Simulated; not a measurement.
**Bands by layer and vacuum level of trilayer T-PtS2**

How far below the vacuum do the levels of trilayer T-PtS2 lie, and where along the normal do they sit?

Program: an electronic-structure code. Level of theory: DFT, PBE, plane-wave PAW, default files, scalar-relativistic, in the first sound run; inputs show where later runs differ. Results are calculated unless marked as measured.

### Step 1. Set-up

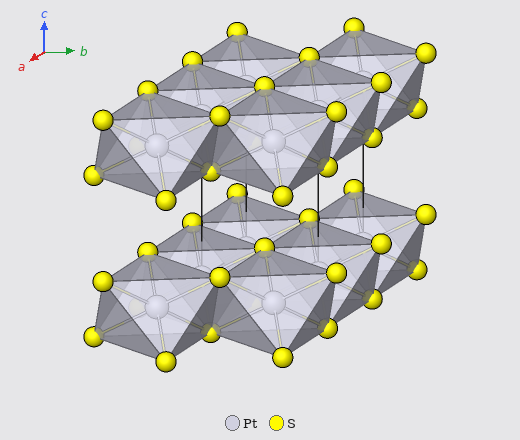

The cell as given, slightly off an axis (platinum light grey, sulfur yellow). 2×1×1 cells are drawn. Some periodic images of atoms are drawn too.

### Step 2. The crystal that the slab is cut from

The crystal itself, as given and without relaxation, is the reference for what the surface changes.

Input file input.yaml:

```yaml
crystal:
  lattice:
    - [3.5432, 0.0, 0.0]
    - [-1.7716, 3.0685012107, 0.0]
    - [0.0, 0.0, 5.0388]
  atoms:
    - { symbol: Pt, position: [0.0, 0.0, 0.0] }
    - { symbol: S, position: [0.6666666667, 0.3333333333, 0.773] }
    - { symbol: S, position: [0.3333333333, 0.6666666667, 0.227] }
kpoints:
  mp_grid: { grid: [12, 12, 6] }
scf:
  occupations: { method: fermi_dirac, width: 0.02 }
  n_extra_bands: 12
hamiltonian:
  xc: pbe
  pseudopotentials: { kind: paw }
output:
  forces: true
  stress: true
  efg: { contact_densities: true }
  dos:
    projected: true
    de: 0.05
    e_range: [-30, 12]
    nscf_kmesh: { grid: [12, 12, 8] }
```

Launch:

```bash
> dft run input.yaml --threads 4 --pin off --max-ram 12288MiB --backend cpu --events-out ev --progress --plain --runs-dir out
```

Numbers of over 12 decimals in the logs are rounded to 6 here.

Output:

```text
scf.n_extra_bands = 12 over 15 filled bands (N_el = 30.0): the run solves 27 bands
Pt: output.efg is read without spin–orbit coupling, which moves field gradients at and beside such atoms by some per cent and up to a factor of two; PAW files take it under magnetization.noncollinear and magnetization.spin_orbit
Engine: dft, aarch64-unknown-linux-gnu
Pseudopotentials: kind: paw
Pseudopotential: Pt, paw, valence charge 18, recommended cutoff 420 eV (normal), Pt.paw
Pseudopotential: S, paw, valence charge 6, recommended cutoff 420 eV (normal), S.paw
Functional definition: PBE
  parameter kappa = 0.804
  parameter beta = 0.066725
  exchange = pbe_x(kappa = kappa, mu = beta*pi^2/3)
  correlation = pbe_c(beta = beta)
Crystal: 3 atoms, lattice volume = 54.783 Å³
Basis set: ecut = 420 eV, 1043 PW (Γ), exchange–correlation on 48×48×72 points (8 copies of the dense FFT grid, shifted against one another)
Bands: 27, of which v1, the nominal top of the filled ones, is band 15 counted from 1 (14 counted from 0)
Symmetry: 12 space group operations
Space group: P-3m1 (ITA 164), of the structure as read, at distance tolerance 3.8e-5 Å
k-points: 100 of 864
Non-local potential: Pt, projectors of the file, l = 0: 3, l = 1: 2, l = 2: 2, l = 3: 1
Non-local potential: S, projectors of the file, l = 0: 2, l = 1: 2, l = 2: 2
PAW form: soft (Blöchl's): semilocal exchange-correlation on the pseudo side does not see the compensation charge
PAW one-centre angular grid: Pt, 590 points (default); XC on 64 Gauss nodes
PAW one-centre angular grid: S, 110 points (default); XC on 64 Gauss nodes
Initial density: superposition of atomic densities (neutral atoms: chi_scale 0, normalization atom), corrected by the library's trained network
Initial wavefunctions: pseudopotential atomic-orbital guess
Functional: x = pbe(κ = 0.804, μ = 0.219515), c = pbe(β = 0.066725)
SCF iter   1: F=—  HF=-14328.057934 eV  |F-HF|=—  |Δ(HF+E_count)|=         —  Δρ=3.36e-3  dr2=5.94e-3  ethr=1.77e-3  ⟨swp⟩=6.2  Hψ=13831  notcnv=0  defer=124
preconditioner: auto → Resta (q_TF=auto, 2.468 Å⁻¹)  ε∞=3.5  [insulator: Δε(μ)=0.858 eV  Ē_g=14.801 eV  σ=0.020 eV  W_gap=1.00  n_scr=20 (ndim 8)  ℏωp=23.5 eV  f_vac=0.021  D(μ)=0.00/eV (n_scr^D=0)  ε∞_Penn≈3.5]
SCF iter   2: F=—  HF=-14328.057466 eV  |F-HF|=—  |Δ(HF+E_count)|=   4.69e-4  Δρ=1.67e-3  dr2=1.68e-3  ethr=1.98e-5  ⟨swp⟩=2.1  Hψ=5175  notcnv=0  defer=549
SCF iter   3: F=—  HF=-14328.057605 eV  |F-HF|=—  |Δ(HF+E_count)|=   1.40e-4  Δρ=3.98e-4  dr2=9.67e-5  ethr=5.61e-6  ⟨swp⟩=2.0  Hψ=3732  notcnv=0  defer=549
SCF iter   4: F=—  HF=-14328.057609 eV  |F-HF|=—  |Δ(HF+E_count)|=   3.76e-6  Δρ=1.51e-4  dr2=1.21e-5  ethr=3.22e-7  ⟨swp⟩=2.2  Hψ=2851  notcnv=0  defer=549
SCF iter   5: F=—  HF=-14328.057615 eV  |F-HF|=—  |Δ(HF+E_count)|=   6.33e-6  Δρ=1.17e-4  dr2=9.99e-6  ethr=4.04e-8  ⟨swp⟩=2.4  Hψ=3283  notcnv=0  defer=549
SCF iter   6: F=—  HF=-14328.057614 eV  |F-HF|=—  |Δ(HF+E_count)|=   1.16e-6  Δρ=1.93e-5  dr2=1.99e-7  ethr=3.33e-8  ⟨swp⟩=2.6  Hψ=3197  notcnv=0  defer=549
SCF iter   7: F=-14328.057615 eV  HF=-14328.057615 eV  |F-HF|=8.02e-9  |Δ(HF+E_count)|=   2.70e-7  Δρ=2.68e-6  dr2=2.67e-9  ethr=3.33e-10  ⟨swp⟩=9.4  Hψ=12868  notcnv=0
SCF 1 converged in 7 iterations: F = -14328.057615 eV  dr2 = 2.67e-9
  greatest PAW one-centre occupation: 1.000 electrons in one spin orbital (limit 2), on the Pt atom at site 0 (counted from 0), in its partial waves of l = 0
NSCF: frozen V_eff on 131 k-points
SCF converged after 7 iterations
Free energy (F): -14328.057615 eV
Harris-Foulkes:  -14328.057615 eV  (|F-HF|=8.02e-9)
Internal energy: -14328.057615 eV  (E = F + TS)
E sigma→0 (E₀):  -14328.057615 eV
Fermi energy:    11.437103 eV
--- Per-component energies (eV) ---
  E_band       = -320.279540
  E_kinetic    = 855.116220
  E_local      = -3139.943847  (includes V_loc(G=0)·N_el)
  E_nonlocal   = 255.086775
  E_hartree    = 1243.845269
  E_xc         = -457.839917
  E_vxc        = -480.233255  (∫ρ·V_xc dr)
  E_paw        = -10654.117929  (= ΣΔE_a)
  E_vpaw       = -297.994805  (= ΣTr[D̂ρ^β])
  E_aug_tail   = 0.000189  (compensation charges beyond the density's cutoff)
  E_ewald      = -2430.204375
  E_smearing   = -0.000000  (= −TS)
  E_closure    = 0.000000  (closes the sum)
  Σ components = -14328.057615   (vs F -14328.057615, Δ=0.00e0)
--- Forces (eV/Å), atoms counted from 1 ---
  atom   1  Pt    -0.00000000     0.00000000     0.00000000
  atom   2  S      0.00000000    -0.00000000    -1.25718127
  atom   3  S     -0.00000000     0.00000000     1.25718127
  max |Σ_I F_I| component: 1.62e-17 eV/Å
--- Stress (GPa, compression-positive) ---
       12.182403       0.000000      -0.000000
        0.000000      12.182403       0.000000
       -0.000000       0.000000      10.421289
  P = ⅓ Tr σ = 11.5954 GPa (115.954 kbar)
--- PAW observables at the nuclei: V_zz in 10²¹ V/m², potentials from the cell's mean, atoms counted from 1 ---
  atom   1  Pt V_zz =    +9.423721   η = 0.0000   by run symmetry: allowed
            electrostatic potential = -16112.503698 V   contact ρ = 12084602.664202 e/Å³
  atom   2  S  V_zz =    -7.166915   η = 0.0000   by run symmetry: allowed
            electrostatic potential = -1637.320497 V   contact ρ = 19771.482463 e/Å³
  atom   3  S  V_zz =    -7.166915   η = 0.0000   by run symmetry: allowed
            electrostatic potential = -1637.320497 V   contact ρ = 19771.482463 e/Å³
--- Band table (eV; the first three rows and the last of 100) ---
  k-point 0: bands = [... 11 lower, 9.1794, 9.8213, 9.8213, 10.8437, 13.4286, 13.4286, 15.7402, 16.7294, ... 8 higher]
  k-point 1: bands = [... 11 lower, 9.0833, 9.7728, 9.7728, 10.5938, 13.5421, 13.5421, 15.8136, 17.1783, ... 8 higher]
  k-point 2: bands = [... 11 lower, 8.7508, 9.6799, 9.6799, 10.2016, 13.7784, 13.7784, 16.1516, 17.9512, ... 8 higher]
  k-point 99: bands = [... 11 lower, 7.3996, 7.4161, 9.0895, 9.0895, 13.1946, 13.1946, 18.1961, 18.8821, ... 8 higher]
```

It took 5.1 s on 4 threads of Arm Neoverse V1, shared host; peak memory 0.46 GiB; 16 s of CPU time.

In the SCF lines HF is the Harris–Foulkes energy and dr2 the Hartree energy of the density residual, in eV; the loop may stop once dr2 is under the threshold and the program's other checks hold. Hψ counts applications of the Hamiltonian.

Numbers from this step:

| Property | Result |
| --- | --- |
| free energy | -14328.0576 eV |
| Fermi energy | 11.44 eV |
| symmetry operations | 12 |
| pressure | 11.60 GPa |
| gap on the k-mesh | 0.8405 eV |
| zero of energy | valence-band maximum |
| share of occupied states in no projected shell | 0.0109 of the occupied states in the window |

Maxima picked by a test of local sharpness, so broad peaks and shoulders can be missing; peaks within 0.45 eV of a curve's cut are left out. Valence peaks, by row:

| photon energy (eV) | binding energy (eV) | height (% of the maximum within 13 eV) | main shell | its share (%) |
| --- | --- | --- | --- | --- |
| 21.2 | 6.992 | 78.76 | Pt 5d | 54.32 |
| 21.2 | 6.442 | 93.25 | Pt 5d | 61.42 |
| 21.2 | 5.792 | 60.94 | S 3p | 53.8 |
| 21.2 | 4.542 | 100 | Pt 5d | 65.48 |
| 21.2 | 3.242 | 94.9 | Pt 5d | 77.78 |
| 21.2 | 2.142 | 55.84 | S 3p | 55.37 |
| 21.2 | 1.442 | 71.03 | S 3p | 68.72 |
| 21.2 | 0.3424 | 20.11 | S 3p | 78.5 |
| 150 | 13.64 | 58.53 | S 3s | 90.33 |
| 150 | 13.24 | 149.4 | S 3s | 93.43 |
| 150 | 6.992 | 84.72 | S 3p | 70.83 |
| 150 | 6.492 | 90.01 | S 3p | 67.31 |
| 150 | 5.792 | 79.22 | S 3p | 69.55 |
| 150 | 4.592 | 100 | S 3p | 59.82 |
| 150 | 3.192 | 76.02 | S 3p | 51.17 |
| 150 | 2.092 | 66.71 | S 3p | 78.4 |
| 150 | 1.392 | 95.07 | S 3p | 87.39 |
| 150 | 0.3424 | 29.49 | S 3p | 89.94 |
| 1487 | 13.64 | 33.95 | S 3s | 73.88 |
| 1487 | 13.24 | 83.89 | S 3s | 78.92 |
| 1487 | 6.992 | 62.16 | Pt 5d | 87.04 |
| 1487 | 6.442 | 78.98 | Pt 5d | 91.7 |
| 1487 | 5.792 | 46.03 | Pt 5d | 76.56 |
| 1487 | 4.542 | 92.49 | Pt 5d | 89.52 |
| 1487 | 3.292 | 100 | Pt 5d | 95.42 |
| 1487 | 2.142 | 37.43 | Pt 5d | 83.48 |
| 1487 | 1.492 | 36.98 | Pt 5d | 76.68 |
| 1487 | 0.3924 | 8.479 | Pt 5d | 65.58 |
| 5950 | 13.64 | 33.01 | S 3s | 70.99 |
| 5950 | 13.24 | 79.63 | S 3s | 77.68 |
| 5950 | 6.992 | 59.52 | Pt 5d | 92.03 |
| 5950 | 6.442 | 75.46 | Pt 5d | 97.17 |
| 5950 | 5.792 | 43.3 | Pt 5d | 82.42 |
| 5950 | 4.542 | 89.32 | Pt 5d | 93.86 |
| 5950 | 3.292 | 100 | Pt 5d | 96.61 |
| 5950 | 2.142 | 34.02 | Pt 5d | 93 |
| 5950 | 1.492 | 31.32 | Pt 5d | 91.66 |

Recipe: projected DOS times atomic cross section and asymmetry factor (linear light, 10° from the polarisation), occupied states only, Fermi edge at 77 K, a Lorentzian width of 0.05 eV growing by 0 eV per eV of binding energy, and a resolution of 0.2 eV. Curves are cut 10 eV under the photon energy, above any shell that the free atom's threshold puts out of reach, or at the lower edge of the window: 11.2 eV at 21.2 eV, 17.1 eV at 150 eV, 17.1 eV at 1486.7 eV and 17.1 eV at 5950 eV. Matrix elements of the solid and inelastic losses aren't modelled, nor non-dipole terms, which matter above 3 keV.

How the area divides among the shells (%):

| shell | 21.2 eV | 150 eV | 1486.7 eV | 5950 eV |
| --- | --- | --- | --- | --- |
| Pt 6s | 0.1 | 0.4 | 1.0 | 2.6 |
| Pt 5d | 53.2 | 19.2 | 73.2 | 78.0 |
| S 3s | 0.0 | 25.3 | 17.9 | 17.6 |
| S 3p | 46.4 | 55.2 | 7.8 | 1.6 |

Cross sections used, in Mb an electron:

| shell | 21.2 eV | 150 eV | 1486.7 eV | 5950 eV |
| --- | --- | --- | --- | --- |
| Pt 6s | 0.067 | 0.0059 | 2.6e-4 | 2.4e-5 |
| Pt 5d | 3.6 | 0.023 | 0.0022 | 8.3e-5 |
| S 3s | - | 0.067 | 9.8e-4 | 3.4e-5 |
| S 3p | 1.1 | 0.071 | 2.5e-4 | 2.5e-6 |

[end of part 1 of 3]

[Logs are printed without paths, hosts, clocks, repeated set-up lines and the standing remarks that a program may print on its own settings, such as how far it seeks lower states.]

[Hosts, paths, dates, database ids (printed as entryN), source tags and the programs' standing remarks are cut or masked in the printed files.]

[Maps of the electrostatic potential energy from the program leave out the sawtooth potential of an applied field or a dipole correction, so their vacuum need not be flat; work functions include it.]
